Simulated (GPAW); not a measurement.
# BP: the dielectric function

BP in the cubic space group F4̄3m; a = 4.538 Å. GPAW computed the response with LDA, with local fields in the random-phase approximation (RPA), on a mesh of 16 × 16 × 16 k-points, with Lorentzian lines of 0.20 eV full width, widened afterwards by a Gaussian of 0.45 eV to dampen the ripples of the k-mesh.

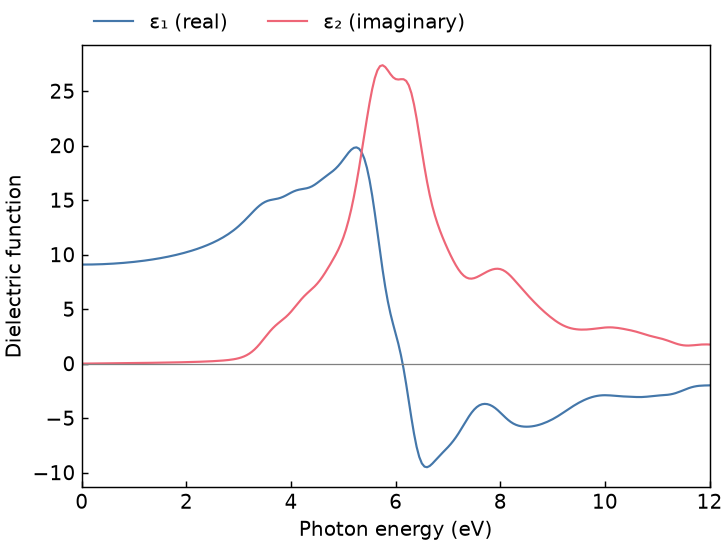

## Questions

1. What refractive index does the plot give for light well below the gap?
2. At which photon energy is ε₂ largest?

## Answers

1. √9.08 = 3.01.
2. At 5.8 eV.

Small bumps, above all near the onset, can be left over from the k-mesh. The attraction between electron and hole is left out; it would move strength to lower energies. The smallest gap of all, 1.20 eV on the mesh, is indirect; the weak absorption that sets in there needs phonons and is missing here. LDA as a rule gives too small gaps, so direct absorption probably starts at a higher energy in the real crystal.

Wall times in the study that this comes from, which may hold more runs than are used here (GPAW, LDA, BP, 2 atoms, cutoff 450 eV), all on 1 thread of Arm Neoverse V1, shared host:

| run | k-mesh | local-field cutoff | wall time |
| --- | --- | --- | --- |
| SCF | 8×8×8 | – | 3.2 s |
| states at fixed density | 16×16×16 | – | 24 s |
| dielectric function | 16×16×16 | 30 eV | 4.8 s |

Each time is that of one step. Some steps read the files of earlier runs, which need not all be listed here.
